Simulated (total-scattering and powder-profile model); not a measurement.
# The size of a Ti₃Si particle from small-angle scattering

A sphere 1.2 nm across, with 59 atoms, was cut from crystalline Ti₃Si, and its scattering of X-rays was summed over all pairs of atoms. It lies in vacuum.

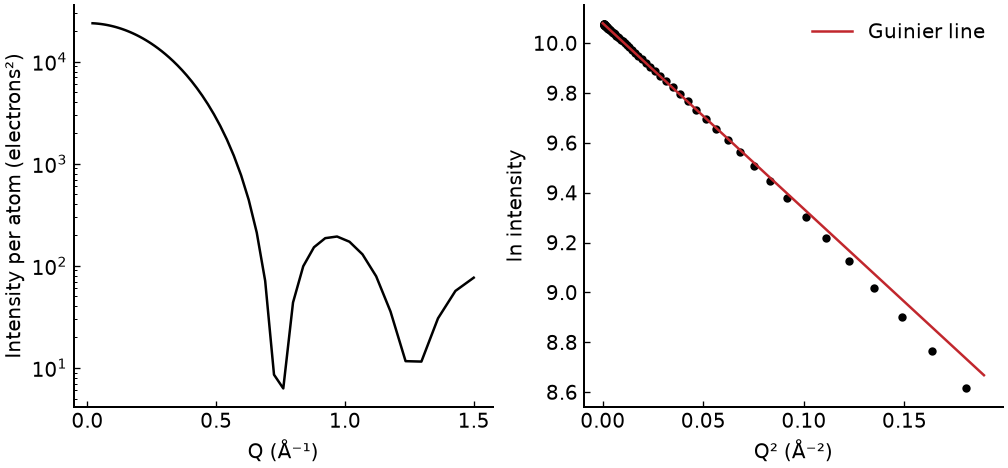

At small Q the intensity follows exp(−Q²R_g²/3). The slope of ln I against Q² is −7.5 Å², so R_g = √(3 × 7.5) = 4.7 Å; the atoms' positions give 4.6 Å. For a smooth sphere R_g = √(3/5) R, 4.6 Å for the radius of 6 Å. The first minimum, at 0.75 Å⁻¹, tells the size too: a sphere has it where QR = 4.49, so R = 6.0 Å. The structure is taken as given: this run doesn't tell whether it is the form that the compound takes at room conditions.

Unless a measurement is named, the values are calculated.

Measured cost of a run of the study that this comes from (pymatgen, X-ray powder pattern, Ti3Si): 1.9 s on 1 thread of Arm Neoverse V1, shared host.
